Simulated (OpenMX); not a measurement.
## A series of single points on Sc

System: Sc (P6₃/mmc, 2 atoms in the cell).
Method: Kohn-Sham DFT of a periodic cell, PBE, OpenMX 2013 PBE set, no spin polarisation (OpenMX 3.8.5).

The 7 runs differ only in the geometry, by an even scaling of the cell at fixed fractional positions. The structure derives from an entry of the Crystallography Open Database.

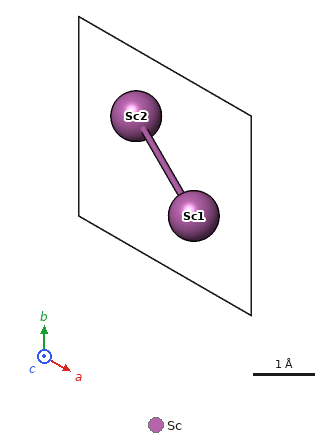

Figure 1. The structure of run 4 (ball-and-stick view of the cell of the calculation, along the c axis; atoms are numbered from 1 in the order of the input).

### Input of run 4
```
System.CurrrentDirectory             ./
System.Name                          Sc
DATA.PATH                            ./DFT_DATA13
level.of.stdout                      1
level.of.fileout                     0
Species.Number                       1
<Definition.of.Atomic.Species
  Sc  Sc7.0-s3p2d1           Sc_PBE13
Definition.of.Atomic.Species>

Atoms.Number                         2
Atoms.SpeciesAndCoordinates.Unit     FRAC
<Atoms.SpeciesAndCoordinates
    1  Sc    0.6666666667    0.3333333333    0.7500000000   5.500  5.500
    2  Sc    0.3333333333    0.6666666667    0.2500000000   5.500  5.500
Atoms.SpeciesAndCoordinates>

Atoms.UnitVectors.Unit               Ang
<Atoms.UnitVectors
     3.3090000000    0.0000000000    0.0000000000
    -1.6545000000    2.8656780611    0.0000000000
     0.0000000000    0.0000000000    5.2733000000
Atoms.UnitVectors>

scf.XcType                           GGA-PBE
scf.SpinPolarization                 off
scf.ElectronicTemperature            580.226
scf.energycutoff                     350.0
scf.maxIter                          100
scf.EigenvalueSolver                 band
scf.Kgrid                            9 9 5
scf.Mixing.Type                      rmm-diisk
scf.Init.Mixing.Weight               0.05
scf.Min.Mixing.Weight                0.001
scf.Max.Mixing.Weight                0.3
scf.Mixing.History                   25
scf.Mixing.StartPulay                8
scf.criterion                        1.0e-8
scf.stress.tensor                    on
MD.Type                              nomd
```

Command:
```bash
openmx Sc.dat -nt 1 > Sc.std
```

Run 2 has the same physical settings and fractional positions; its lattice vectors (Å) are:
```
   3.264278    0.000000    0.000000
  -1.632139    2.826948    0.000000
   0.000000    0.000000    5.202030
```

### Results, with one run withheld

| run | volume per atom (Å³) | free energy per atom, from the lowest run given (meV) |
| --- | --- | --- |
| 1 | 23.502 | 11.56 |
| 2 | 24.002 | ? |
| 3 | 24.502 | 0.00 |
| 4 | 25.002 | 0.07 |
| 5 | 25.502 | 3.79 |
| 6 | 26.002 | 10.78 |
| 7 | 26.502 | 20.69 |

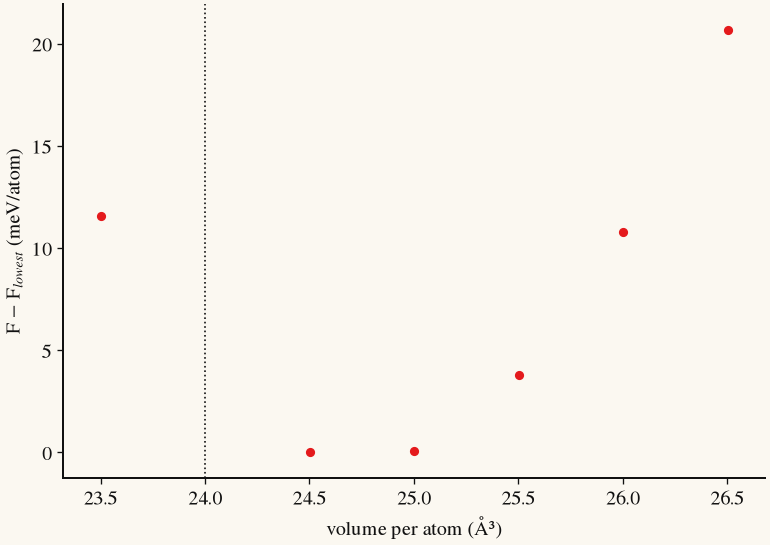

Figure 2. Free energy per atom of the runs given; the dotted line marks run 2.

Fit the runs given and predict run 2.

A cubic polynomial in V^(−2/3) (the Birch–Murnaghan form), fitted to the 6 runs given, misses them by at most 0.04 meV per atom. With x = V^(−2/3) − 0.11654 Å⁻², it reads F = 0.75961 − 1874.8 x + 7.4557e+05 x² − 2.8958e+06 x³ (meV per atom). At run 2 it gives 3.68 meV per atom, and the run itself gives 3.65. The fit has its minimum at 24.731 Å³ per atom, where V d²F/dV² gives 58.7 GPa. Cell shape and fractional positions are held, so this is the stiffness under even scaling; the relaxed bulk modulus wasn't computed.

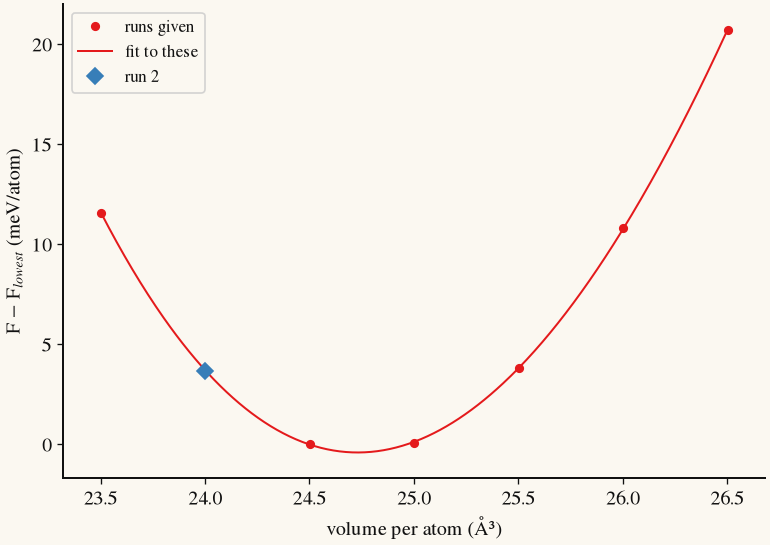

Figure 3. The fit and the withheld run.

### Some lines of the output (run 2)
```
[...]
  Cell_Volume =    323.947315663293 (Bohr^3)
        Total energy (Hartree) at MD = 1
   kloop=0
   kloop=1
   kloop=202
```

Notes: With a small basis of atomic orbitals these values can differ much from converged plane-wave results.

Cost: 7 timed runs behind this (PBE single point; inputs of 2 atoms) needed 44 to 59 s of wall time each (median 52 s), on one thread of Arm Neoverse N1. The hosts were shared, so the times are rough.
